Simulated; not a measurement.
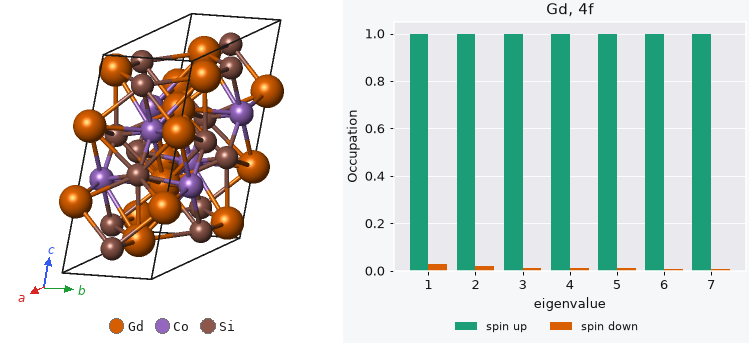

Eigenvalues of the local occupation matrix of the f shell (Löwdin-orthogonalised atomic projectors). The structure is drawn too.

System: Gd2CoSi2, space group C2/m, 10 atoms in the cell. Starting structure of the relaxation:

```
Gd Co Si
1.0
     5.29804   -2.08791    0.00000
     5.29804    2.08791    0.00000
    -4.91708    0.00000    8.83425
Gd Co Si
4 2 4
Direct
  0.18848 0.18848 0.10509
  0.81152 0.81152 0.89491
  0.99928 0.99928 0.32658
  0.00072 0.00072 0.67342
  0.27260 0.27260 0.62300
  0.72740 0.72740 0.37700
  0.34950 0.34950 0.43490
  0.65050 0.65050 0.56510
  0.49700 0.49700 0.12470
  0.50300 0.50300 0.87530
```

Method: DFT PBEsol, scalar-relativistic, plane waves, PAW, spin-polarised, 8×8×4 k mesh, 420 eV cutoff.

How many states of the shell are filled, counting eigenvalues over 0.6?

Answer. Counting eigenvalues over 0.6 as filled, Gd has 7 filled f states (f⁷), 7 up and 0 down; the eigenvalues sum to 7.1.

The run may have settled in a state above the lowest, so this need not be the ground state. Spin-orbit coupling is left out, which matters for Gd. Open shells can settle in several states, and this one need not be the lowest.

Run time: the PBEsol cell relaxation behind this (10 atoms in its input) needed 5.4 min on 8 threads of Arm Neoverse V1, with a peak memory of 2.4 GiB. Command: `dft run input.yaml --threads 8 --pin off --max-ram 14336MiB --backend cpu --events-out ev --progress --plain --runs-dir out`. The host was shared, and the program was a development build.
